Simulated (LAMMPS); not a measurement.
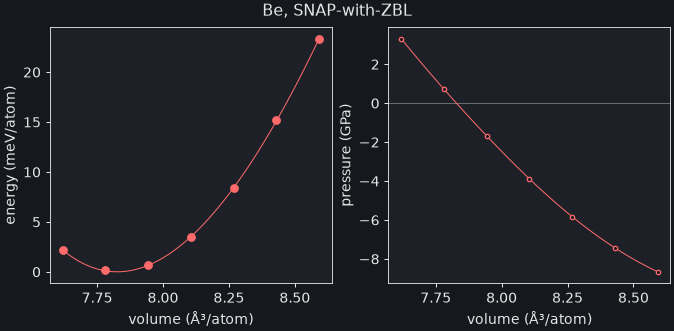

The plot gives the computed energy and pressure against volume for Be, space group P6_3/mmc (No. 194).

Starting cell:
```
CELL_PARAMETERS angstrom
2.28530 0.00000 0.00000
-1.14265 1.97913 0.00000
0.00000 0.00000 3.58420
ATOMIC_POSITIONS crystal
Be 0.66667 0.33333 0.75000
Be 0.33333 0.66667 0.25000
```

Calculation (LAMMPS 22 Jul 2025 update 4): interatomic potential or force field; energies at scaled volumes of the given cell, shape and fractions fixed unless a setting frees them, counted from the fit's minimum, third-order Birch-Murnaghan fit.

method SNAP-with-ZBL; potentials WBe_Wood_PRB2019.snap.

Give the fitted equation-of-state parameters.

A third-order Birch–Murnaghan fit gives V0 = 7.83 Å³/atom, B0 = 121 GPa and B′ = 5.3.

How does the pressure vary with volume?

It falls from 3.31 GPa at volume 7.6192 Å³/atom to −8.66 GPa at 8.5918 Å³/atom, and changes sign near 7.83 Å³/atom.

Caveats: shape and atomic fractions are frozen while scaling, which makes layered, chain and framework solids too stiff.

Timing: the LAMMPS run behind this took 0.48 s on one thread of Arm Neoverse V1. Launch command: `lmp -in in.lammps -log none -nocite`. The host was shared, so the time is rough.
